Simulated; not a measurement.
# FeGe: which magnetic order is lowest, part 2 of 2

A self-consistent run ends on one state, which hangs on the start. Several orders of FeGe are therefore started and their energies compared.

Plane-wave spin-polarised DFT; first run at PBEsol; each input names its own settings.

So far, largest site moment (μB): step 2 (run 1 (ferro ++++)) 1.75.

### Step 3. Start 2: antiferro +−+−

Level of this step: PBEsol; plane-wave spin-polarised DFT, collinear, default PAW files, self-consistent single point.

Opposed moments come next; the k mesh has the same density, so that energies compare.

Contents of input.yaml:

```yaml
crystal:
  lattice:
    - [5.8235100157, -1.9831577966, 0.0]
    - [5.8235100157, 1.9831577966, 0.0]
    - [-1.1951642388, 0.0, 4.746852323]
  atoms:
    - { symbol: Fe, position: [0.0, 0.0, 0.0], spin: 2.8 }
    - { symbol: Fe, position: [0.0, 0.0, 0.5], spin: -2.8 }
    - { symbol: Fe, position: [0.794095, 0.794095, 0.6356799], spin: 2.8 }
    - { symbol: Fe, position: [0.205905, 0.205905, 0.3643201], spin: -2.8 }
    - { symbol: Ge, position: [0.18771449, 0.18771449, 0.84894649] }
    - { symbol: Ge, position: [0.81228551, 0.81228551, 0.15105351] }
    - { symbol: Ge, position: [0.4312626, 0.4312626, 0.70739062] }
    - { symbol: Ge, position: [0.5687374, 0.5687374, 0.29260938] }
magnetization:
  spin_polarized: true
kpoints:
  mp_grid: { grid: [10, 10, 8] }
hamiltonian:
  xc: pbesol
scf:
  occupations: { method: fermi_dirac, width: 0.1 }
  lower_state_search: "off"
checkpoint:
  write: ground.run
  compress: false
  write_wavefunctions: false
  write_every: 100000
```

On the command line:

```
$ dft run input.yaml --threads 4 --pin off --max-ram 15360MiB --backend cpu --events-out ev --progress --plain --runs-dir out
```

Numbers of over 12 decimals in the logs are rounded to 6 here.

The program printed:

```text
Engine: dft, aarch64-unknown-linux-gnu
Pseudopotentials: kind: paw
Pseudopotential: Fe, paw, valence charge 16, recommended cutoff 420 eV (normal), Fe.paw
Pseudopotential: Ge, paw, valence charge 14, recommended cutoff 420 eV (normal), Ge.paw
Functional definition: PBEsol
  exchange = pbesol_x
  correlation = pbesol_c
Crystal: 8 atoms, lattice volume = 109.642 Å³
Basis set: ecut = 420 eV, 2169 PW (Γ)
Bands: 79, of which v1, the nominal top of the filled ones, is band 60 counted from 1 (59 counted from 0)
Symmetry: 2 space group operations
Space group: Cm (ITA 8), of the structure as read, at distance tolerance 4.8e-5 Å
Magnetic group: BNS 8.32 (UNI 39), of the structure as read, at distance tolerance 4.8e-5 Å
k-points: 227 of 800 (time reversal used)
Non-local potential: Fe, projectors of the file, l = 0: 3, l = 1: 2, l = 2: 3, l = 3: 1
Non-local potential: Ge, projectors of the file, l = 0: 2, l = 1: 2, l = 2: 3, l = 3: 1
PAW form: soft (Blöchl's): semilocal exchange-correlation on the pseudo side does not see the compensation charge
PAW frozen core: Fe, regenerated for the run's functional, and the local potential with it (the file was generated under x = pbe(κ = 0.804, μ = 0.219515), c = pbe(β = 0.066725))
PAW frozen core: Ge, regenerated for the run's functional, and the local potential with it (the file was generated under x = pbe(κ = 0.804, μ = 0.219515), c = pbe(β = 0.066725))
PAW one-centre angular grid: Fe, 590 points (default); XC on 64 Gauss nodes
PAW one-centre angular grid: Ge, 590 points (default); XC on 64 Gauss nodes
Initial density: superposition of atomic densities (chi_scale 0.1, normalization cell)
Starting moments: Σ|m| = 11.2 μB on 4 of 8 sites
Starting magnetic order: compensated ferrimagnet; no operation exchanges its spin sublattices
Initial wavefunctions: pseudopotential atomic-orbital guess
Functional: x = pbesol(κ = 0.804, μ = 0.123457), c = pbesol(β = 0.046)
SCF iter   1: F=—  HF=-34811.955913 eV  |F-HF|=—  |Δ(HF+E_count)|=         —  Δρ=8.56e-2 (↑8.56e-2 ↓8.01e-2)  dr2=1.74e1  dr2_m=4.96e0  M=0.113 μB ∫|m|=7.166 μB  β_m=0.30  ethr=3.10e-3  ⟨swp⟩=4.9  Hψ=111143  notcnv=0  defer=1802
preconditioner: auto → Kerker (q_TF=auto, 2.770 Å⁻¹)  [metal: Δε(μ)=0.002 eV  Ē_g=17.078 eV  σ=0.100 eV  W_gap=0.00  n_scr=36 (ndim 8)  ℏωp=33.3 eV  f_vac=0.000  D(μ)=7.88/eV (n_scr^D=84)]
spin=Collinear: Kerker preconditioning applied to the charge; magnetization (m = ρ↑ − ρ↓) channel mixes plain (no charge-response kernel on spin).
SCF iter   2: F=—  HF=-34811.255715 eV  |F-HF|=—  |Δ(HF+E_count)|=   7.00e-1  Δρ=8.38e-2 (↑8.23e-2 ↓8.38e-2)  dr2=2.09e1  dr2_m=3.04e0  M=0.115 μB ∫|m|=7.121 μB  β_m=0.30  ethr=3.10e-3  ⟨swp⟩=2.9  Hψ=56849  notcnv=0  defer=2634
[...]
SCF iter   6: F=—  HF=-34810.087705 eV  |F-HF|=—  |Δ(HF+E_count)|=   3.68e-2  Δρ=1.26e-2 (↑1.16e-2 ↓1.26e-2)  dr2=5.57e-1  dr2_m=4.53e-2  M=0.059 μB ∫|m|=6.435 μB  β_m=0.30  ethr=1.62e-3  ⟨swp⟩=2.0  Hψ=39343  notcnv=0  defer=2322
SCF iter   7: F=—  HF=-34810.102206 eV  |F-HF|=—  |Δ(HF+E_count)|=   1.45e-2  Δρ=1.60e-2 (↑1.60e-2 ↓1.32e-2)  dr2=6.23e-1  dr2_m=1.13e-1  M=0.111 μB ∫|m|=6.220 μB  β_m=0.30  ethr=4.64e-4  ⟨swp⟩=2.0  Hψ=39518  notcnv=0  defer=2324
SCF iter   8: F=—  HF=-34810.112895 eV  |F-HF|=—  |Δ(HF+E_count)|=   1.07e-2  Δρ=1.01e-2 (↑1.01e-2 ↓9.95e-3)  dr2=1.09e-1  dr2_m=8.06e-2  M=0.119 μB ∫|m|=6.063 μB  β_m=0.30  ethr=4.64e-4  ⟨swp⟩=2.0  Hψ=40839  notcnv=0  defer=2284
SCF iter   9: F=—  HF=-34810.130417 eV  |F-HF|=—  |Δ(HF+E_count)|=   1.75e-2  Δρ=1.10e-2 (↑1.10e-2 ↓8.65e-3)  dr2=2.92e-2  dr2_m=9.22e-2  M=0.173 μB ∫|m|=5.915 μB  β_m=0.30  ethr=9.12e-5  ⟨swp⟩=1.2  Hψ=36046  notcnv=0  defer=2257
Mixer restart at iter 9: flushing history
spin-set hold released at iteration 9 (site moments contracting): the magnetisation degrees of freedom join the quasi-Newton model from the next iteration; the mixer history was flushed
[...]
SCF iter  75: F=—  HF=-34810.256579 eV  |F-HF|=—  |Δ(HF+E_count)|=   3.85e-4  Δρ=4.45e-3 (↑1.87e-3 ↓4.45e-3)  dr2=2.82e-2  dr2_m=6.43e-3  M=-0.493 μB ∫|m|=2.538 μB  β_m=0.17  ethr=1.12e-7  ⟨swp⟩=2.0  Hψ=51830  notcnv=0  defer=2246
SCF iter  76: F=—  HF=-34810.255846 eV  |F-HF|=—  |Δ(HF+E_count)|=   7.33e-4  Δρ=2.38e-3 (↑1.91e-3 ↓2.38e-3)  dr2=2.22e-3  dr2_m=4.25e-3  M=-0.537 μB ∫|m|=2.538 μB  β_m=0.55  ethr=1.12e-7  ⟨swp⟩=2.0  Hψ=62478  notcnv=0  defer=2246
SCF iter  77: F=—  HF=-34810.257328 eV  |F-HF|=—  |Δ(HF+E_count)|=   1.48e-3  Δρ=3.33e-3 (↑2.40e-3 ↓3.33e-3)  dr2=9.74e-3  dr2_m=6.63e-3  M=-0.647 μB ∫|m|=2.521 μB  β_m=0.43  ethr=1.12e-7  ⟨swp⟩=2.0  Hψ=59553  notcnv=0  defer=2246  recentre
SCF iter  78: F=—  HF=-34810.257415 eV  |F-HF|=—  |Δ(HF+E_count)|=   8.69e-5  Δρ=3.24e-3 (↑2.09e-3 ↓3.24e-3)  dr2=5.37e-3  dr2_m=6.47e-3  M=-0.670 μB ∫|m|=2.530 μB  β_m=1.00  ethr=1.12e-7  ⟨swp⟩=2.0  Hψ=42068  notcnv=0  defer=2246
SCF iter  79: F=—  HF=-34810.261336 eV  |F-HF|=—  |Δ(HF+E_count)|=   3.92e-3  Δρ=5.25e-3 (↑3.66e-3 ↓5.25e-3)  dr2=3.18e-2  dr2_m=1.45e-2  M=-0.873 μB ∫|m|=2.578 μB  β_m=0.31  ethr=1.12e-7  ⟨swp⟩=2.3  Hψ=62844  notcnv=0  defer=2246  recentre
SCF iter  80: F=—  HF=-34810.259342 eV  |F-HF|=—  |Δ(HF+E_count)|=   1.99e-3  Δρ=3.41e-3 (↑3.15e-3 ↓3.41e-3)  dr2=7.58e-3  dr2_m=9.36e-3  M=-0.785 μB ∫|m|=2.552 μB  β_m=1.00  ethr=1.12e-7  ⟨swp⟩=2.0  Hψ=62624  notcnv=0  defer=2244
SCF iter  81: F=—  HF=-34810.257431 eV  |F-HF|=—  |Δ(HF+E_count)|=   1.91e-3  Δρ=4.34e-3 (↑2.98e-3 ↓4.34e-3)  dr2=3.35e-2  dr2_m=7.47e-3  M=-0.587 μB ∫|m|=2.516 μB  β_m=1.00  ethr=1.12e-7  ⟨swp⟩=2.9  Hψ=66050  notcnv=0  defer=2245
SCF iter  82: F=—  HF=-34810.257976 eV  |F-HF|=—  |Δ(HF+E_count)|=   5.45e-4  Δρ=4.60e-3 (↑3.02e-3 ↓4.60e-3)  dr2=3.69e-2  dr2_m=8.15e-3  M=-0.606 μB ∫|m|=2.505 μB  β_m=0.30  ethr=1.12e-7  ⟨swp⟩=2.0  Hψ=40907  notcnv=0  defer=2245
SCF iter  83: F=—  HF=-34810.258911 eV  |F-HF|=—  |Δ(HF+E_count)|=   9.36e-4  Δρ=3.56e-3 (↑2.67e-3 ↓3.56e-3)  dr2=9.82e-3  dr2_m=8.05e-3  M=-0.740 μB ∫|m|=2.515 μB  ethr=1.12e-7  ⟨swp⟩=1.0  Hψ=100666  notcnv=0
Mixer restart at iter 83: flushing history
iteration 83: the SCF's residuals had fallen too slowly under its mixing. It goes on by minimising its free energy, and can end on another state than longer mixing would; under `scf.algorithm: density_mixing` no SCF does so, but by `scf.convergence.dm_fallback`
```

Run time: 12 min. Hardware: 4 threads of Arm Neoverse V2, shared host; peak memory 6 GiB.

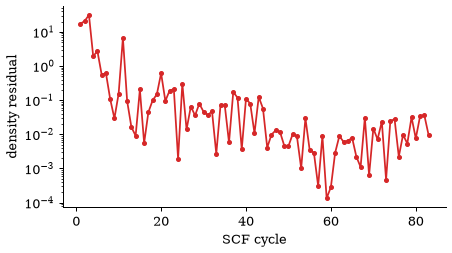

Residual by cycle in this run.

The run was cut off at its time limit.

After 83 cycles the residual stands at 0.0098.

### Step 4. Start 3: antiferro ++−−

The density is converged from the given moments; the state reached depends on that start.

Edit input.yaml of step 3 so:

```diff
@@ -7,4 +7,4 @@
     - { symbol: Fe, position: [0.0, 0.0, 0.0], spin: 2.8 }
-    - { symbol: Fe, position: [0.0, 0.0, 0.5], spin: -2.8 }
-    - { symbol: Fe, position: [0.794095, 0.794095, 0.6356799], spin: 2.8 }
+    - { symbol: Fe, position: [0.0, 0.0, 0.5], spin: 2.8 }
+    - { symbol: Fe, position: [0.794095, 0.794095, 0.6356799], spin: -2.8 }
     - { symbol: Fe, position: [0.205905, 0.205905, 0.3643201], spin: -2.8 }
```

The program printed:

```text
[...]
Crystal: 8 atoms, lattice volume = 109.642 Å³
Basis set: ecut = 420 eV, 2169 PW (Γ)
Bands: 79, of which v1, the nominal top of the filled ones, is band 60 counted from 1 (59 counted from 0)
Symmetry: 4 space group operations
[...]
k-points: 227 of 800
[...]
Starting moments: Σ|m| = 11.2 μB on 4 of 8 sites
[...]
Per-site moments (μB) at R_I (Å): [(0.946524, 1.009594), (1.300791, 0.999745), (-1.861755, 1.003475), (-1.861755, 1.003475), (0.011513, 0.999745), (0.011513, 0.999745), (-0.00309608, 1.010525), (-0.00309608, 1.010525)]
Free energy (F): -34810.712013 eV
[...]
Internal energy: -34810.538952 eV  (E = F + TS)
E sigma→0 (E₀):  -34810.625483 eV
Entropy (-TS):   -0.173061 eV (-21.633 meV/atom)
Fermi energy:    15.449267 eV
[...]
[key lines of the parts left out:]
SCF converged after 26 iterations
Magnetization: -1.4575 μB (59.2712 up, 60.7288 down)
```

Run time: 99 s. Hardware: 4 threads; peak memory 2.4 GiB.

Site moment by atom:

| atom | site moment (μB) |
| --- | --- |
| Fe1 | 0.95 |
| Fe2 | 1.30 |
| Fe3 | -1.86 |
| Fe4 | -1.86 |
| Ge5 | 0.01 |
| Ge6 | 0.01 |
| Ge7 | 0.00 |
| Ge8 | 0.00 |

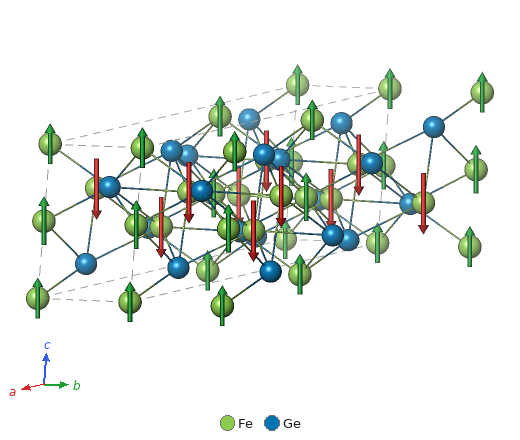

Site moment as arrows, the longest 1.86 μB. Up and down stand for the sign. Arrows give size and sign along the axis of quantisation, drawn up and down the page. The two directions have two colours. 1×2×1 conventional cells are drawn. Some periodic images of atoms are drawn too.

The run ends ferrimagnetic, with moments up to 1.86 μB, 7.52 meV an atom above the first run in free energy.

### Step 5. Run 4 (antiferro q=(1/2,1/2,0) +−+−+−−+)

Wavevectors q are in fractions of the reciprocal vectors of the first cell as typed.

This order needs a doubled cell of 16 atoms.

Contents of input.yaml:

```yaml
crystal:
  lattice:
    - [11.6470200314, -3.9663155932, 0.0]
    - [11.6470200314, 0.0, 0.0]
    - [-1.1951642388, 0.0, 4.746852323]
  atoms:
    - { symbol: Fe, position: [0.0, 0.0, 0.0], spin: 2.8 }
    - { symbol: Fe, position: [0.5, 0.0, 0.0], spin: -2.8 }
    - { symbol: Fe, position: [0.0, 0.0, 0.5], spin: 2.8 }
    - { symbol: Fe, position: [0.5, 0.0, 0.5], spin: -2.8 }
    - { symbol: Fe, position: [0.0, 0.794095, 0.6356799], spin: 2.8 }
    - { symbol: Fe, position: [0.5, 0.794095, 0.6356799], spin: -2.8 }
    - { symbol: Fe, position: [0.0, 0.205905, 0.3643201], spin: -2.8 }
    - { symbol: Fe, position: [0.5, 0.205905, 0.3643201], spin: 2.8 }
    - { symbol: Ge, position: [0.0, 0.18771449, 0.84894649] }
    - { symbol: Ge, position: [0.5, 0.18771449, 0.84894649] }
    - { symbol: Ge, position: [0.0, 0.81228551, 0.15105351] }
    - { symbol: Ge, position: [0.5, 0.81228551, 0.15105351] }
    - { symbol: Ge, position: [0.0, 0.4312626, 0.70739062] }
    - { symbol: Ge, position: [0.5, 0.4312626, 0.70739062] }
    - { symbol: Ge, position: [0.0, 0.5687374, 0.29260938] }
    - { symbol: Ge, position: [0.5, 0.5687374, 0.29260938] }
magnetization:
  spin_polarized: true
kpoints:
  mp_grid: { grid: [5, 10, 8] }
hamiltonian:
  xc: pbesol
scf:
  occupations: { method: fermi_dirac, width: 0.1 }
  lower_state_search: "off"
checkpoint:
  write: ground.run
  compress: false
  write_wavefunctions: false
  write_every: 100000
```

The program printed:

```text
[...]
Crystal: 16 atoms, lattice volume = 219.284 Å³
Basis set: ecut = 420 eV, 4325 PW (Γ)
Bands: 158, of which v1, the nominal top of the filled ones, is band 120 counted from 1 (119 counted from 0)
Symmetry: 2 space group operations
[...]
k-points: 126 of 400 (time reversal used)
[...]
Starting moments: Σ|m| = 22.4 μB on 8 of 16 sites
[...]
Free energy (F): -69621.520958 eV
[...]
Internal energy: -69621.165601 eV  (E = F + TS)
E sigma→0 (E₀):  -69621.343280 eV
Entropy (-TS):   -0.355358 eV (-22.210 meV/atom)
Fermi energy:    15.468663 eV
[...]
[key lines of the parts left out:]
SCF converged after 28 iterations
Magnetization: 0.0000 μB (120.0000 up, 120.0000 down)
```

The job ended after 5 min (4 threads; peak memory 4.6 GiB).

The run ends antiferromagnetic, with moments up to 1.87 μB, 1.46 meV an atom above the first run in free energy.

### Step 6. Run 5 (antiferro q=(0,1/2,1/2) +−+−+−+−)

This order needs a doubled cell of 16 atoms.

This run holds the same structure in another cell (a 12.304 → 6.152 Å, b 11.647 → 12.304 Å, c 4.895 → 6.920 Å, α 104.1 → 43.5°, β 103.4 → 57.3°, γ 18.8 → 37.6°).

Contents of input.yaml:

```yaml
crystal:
  lattice:
    - [5.8235100157, -1.9831577966, 0.0]
    - [11.6470200314, 3.9663155932, 0.0]
    - [4.6283457769, 1.9831577966, 4.746852323]
  atoms:
    - { symbol: Fe, position: [0.0, 0.0, 0.0], spin: 2.8 }
    - { symbol: Fe, position: [0.0, 0.5, 0.0], spin: -2.8 }
    - { symbol: Fe, position: [0.0, 0.75, 0.5], spin: 2.8 }
    - { symbol: Fe, position: [0.0, 0.25, 0.5], spin: -2.8 }
    - { symbol: Fe, position: [0.794095, 0.07920755, 0.6356799], spin: 2.8 }
    - { symbol: Fe, position: [0.794095, 0.57920755, 0.6356799], spin: -2.8 }
    - { symbol: Fe, position: [0.205905, 0.92079245, 0.3643201], spin: 2.8 }
    - { symbol: Fe, position: [0.205905, 0.42079245, 0.3643201], spin: -2.8 }
    - { symbol: Ge, position: [0.18771449, 0.669384, 0.84894649] }
    - { symbol: Ge, position: [0.18771449, 0.169384, 0.84894649] }
    - { symbol: Ge, position: [0.81228551, 0.330616, 0.15105351] }
    - { symbol: Ge, position: [0.81228551, 0.830616, 0.15105351] }
    - { symbol: Ge, position: [0.4312626, 0.86193599, 0.70739062] }
    - { symbol: Ge, position: [0.4312626, 0.36193599, 0.70739062] }
    - { symbol: Ge, position: [0.5687374, 0.13806401, 0.29260938] }
    - { symbol: Ge, position: [0.5687374, 0.63806401, 0.29260938] }
magnetization:
  spin_polarized: true
kpoints:
  mp_grid: { grid: [9, 6, 7] }
hamiltonian:
  xc: pbesol
scf:
  occupations: { method: fermi_dirac, width: 0.1 }
  lower_state_search: "off"
checkpoint:
  write: ground.run
  compress: false
  write_wavefunctions: false
  write_every: 100000
```

The program printed:

```text
[...]
Crystal: 16 atoms, lattice volume = 219.284 Å³
Basis set: ecut = 420 eV, 4317 PW (Γ)
Bands: 158, of which v1, the nominal top of the filled ones, is band 120 counted from 1 (119 counted from 0)
Symmetry: 1 space group operations
[...]
k-points: 190 of 378 (time reversal used)
[...]
Starting moments: Σ|m| = 22.4 μB on 8 of 16 sites
[...]
Free energy (F): -69620.917540 eV
[...]
Internal energy: -69620.355265 eV  (E = F + TS)
E sigma→0 (E₀):  -69620.636403 eV
Entropy (-TS):   -0.562275 eV (-35.142 meV/atom)
Fermi energy:    15.471531 eV
[...]
[key lines of the parts left out:]
SCF converged after 39 iterations
Magnetization: 0.0000 μB (120.0000 up, 120.0000 down)
```

Run time: 9.9 min. Hardware: 4 threads; peak memory 6.4 GiB.

The run ends antiferromagnetic, with moments up to 1.55 μB, 39.2 meV an atom above the first run in free energy.

### Step 7. Order 6, typed as antiferro q=(0,1/2,0) +−−++−−+

The cell is doubled to 16 atoms to hold this order.

This run holds the same structure in another cell (c 6.920 → 4.895 Å, α 43.5 → 103.4°, β 57.3 → 103.4°).

Contents of input.yaml:

```yaml
crystal:
  lattice:
    - [5.8235100157, -1.9831577966, 0.0]
    - [11.6470200314, 3.9663155932, 0.0]
    - [-1.1951642388, 0.0, 4.746852323]
  atoms:
    - { symbol: Fe, position: [0.0, 0.0, 0.0], spin: 2.8 }
    - { symbol: Fe, position: [0.0, 0.5, 0.0], spin: -2.8 }
    - { symbol: Fe, position: [0.0, 0.0, 0.5], spin: -2.8 }
    - { symbol: Fe, position: [0.0, 0.5, 0.5], spin: 2.8 }
    - { symbol: Fe, position: [0.794095, 0.3970475, 0.6356799], spin: 2.8 }
    - { symbol: Fe, position: [0.794095, 0.8970475, 0.6356799], spin: -2.8 }
    - { symbol: Fe, position: [0.205905, 0.1029525, 0.3643201], spin: -2.8 }
    - { symbol: Fe, position: [0.205905, 0.6029525, 0.3643201], spin: 2.8 }
    - { symbol: Ge, position: [0.18771449, 0.093857245, 0.84894649] }
    - { symbol: Ge, position: [0.18771449, 0.593857245, 0.84894649] }
    - { symbol: Ge, position: [0.81228551, 0.406142755, 0.15105351] }
    - { symbol: Ge, position: [0.81228551, 0.906142755, 0.15105351] }
    - { symbol: Ge, position: [0.4312626, 0.2156313, 0.70739062] }
    - { symbol: Ge, position: [0.4312626, 0.7156313, 0.70739062] }
    - { symbol: Ge, position: [0.5687374, 0.2843687, 0.29260938] }
    - { symbol: Ge, position: [0.5687374, 0.7843687, 0.29260938] }
magnetization:
  spin_polarized: true
kpoints:
  mp_grid: { grid: [10, 5, 8] }
hamiltonian:
  xc: pbesol
scf:
  occupations: { method: fermi_dirac, width: 0.1 }
  lower_state_search: "off"
checkpoint:
  write: ground.run
  compress: false
  write_wavefunctions: false
  write_every: 100000
```

The program printed:

```text
[...]
Crystal: 16 atoms, lattice volume = 219.284 Å³
Basis set: ecut = 420 eV, 4301 PW (Γ)
Bands: 158, of which v1, the nominal top of the filled ones, is band 120 counted from 1 (119 counted from 0)
Symmetry: 2 space group operations
[...]
k-points: 202 of 400
[...]
Starting moments: Σ|m| = 22.4 μB on 8 of 16 sites
[...]
Free energy (F): -69621.118762 eV
[...]
Internal energy: -69620.639458 eV  (E = F + TS)
E sigma→0 (E₀):  -69620.879110 eV
Entropy (-TS):   -0.479304 eV (-29.957 meV/atom)
Fermi energy:    15.456137 eV
[...]
[key lines of the parts left out:]
SCF converged after 34 iterations
Magnetization: 0.0000 μB (120.0000 up, 120.0000 down)
```

Wall time 4.7 min (4 threads); peak memory 6.7 GiB; 19 min of CPU time.

The run ends antiferromagnetic, with moments up to 1.59 μB; some typed moments turned over, 26.6 meV an atom above the first run in free energy.

### Step 8. The states side by side

Lowest of the starts tried; no proof of the ground state; «order kept» is no where a typed moment turned over or fell under 0.15 μB. Ranking, by row:

| typed order | final state | order kept | energy over the lowest (meV an atom) | energy (meV a magnetic atom) | largest moment (μB) | net moment (μB a cell) | atoms |
| --- | --- | --- | --- | --- | --- | --- | --- |
| ferro ++++ | ferromagnetic | yes | 0 | 0 | 1.748 | 5.744 | 8 |
| antiferro q=(1/2,1/2,0) +-+-+--+ | antiferromagnetic | yes | 1.461 | 2.923 | 1.866 | 0 | 16 |
| antiferro ++-- | ferrimagnetic | yes | 7.52 | 15.04 | 1.862 | -1.458 | 8 |
| antiferro q=(0,1/2,0) +--++--+ | antiferromagnetic | no | 26.6 | 53.2 | 1.589 | 0 | 16 |
| antiferro q=(0,1/2,1/2) +-+-+-+- | antiferromagnetic | yes | 39.17 | 78.35 | 1.552 | 0 | 16 |

### Step 9. Results

```json
{
  "lowest state found": "ferromagnetic (typed ferro ++++)",
  "largest site moment in that state": "1.75 μB",
  "net moment a cell in that state": "5.74 μB",
  "next state": "antiferromagnetic, 2.92 meV a magnetic atom higher"
}
```

Of the runs that finished, the ferromagnetic state from the start «ferro ++++» lies lowest, with moments up to 1.75 μB, 2.9 meV a magnetic atom below the next, an antiferromagnetic state. 1 of 5 starts lost or turned typed moments, so their energies belong to the state reached, not the one typed. Not in the ranking, since the run did not finish: «antiferro +−+−». These are free energies at a smearing of 0.1 eV; extrapolated to zero width the step to the next state is 0.415 meV a magnetic atom.

Caveats: The k meshes of the cells are not all equivalent, which blurs small differences. Only free energies at a smearing of 0.1 eV are compared; with states at the Fermi level the differences shift at zero width. Only 5 distinct end states were reached, which is no proof of the ground state: further patterns and wavevectors are not in the ranking. The cell is a computed entry of a database, at its computed volume; whether it is the phase that this substance takes at low temperature was not checked, so the results belong to this structure alone. The program's own search for lower states was off in the run that this rests on.

[Logs and program files are shortened in this print: banners, set-up blocks, solver, clock and traceback lines can be left out without a mark of their own.]

[Logs are printed without paths, hosts, clocks, repeated set-up lines and the standing remarks that a program may print on its own settings, such as how far it seeks lower states.]

[Hosts, paths, dates, database ids (printed as entryN), source tags and the programs' standing remarks are cut or masked in the printed files.]

[Where a cell is said to come from a database of computed structures, the database is the Materials Project.]
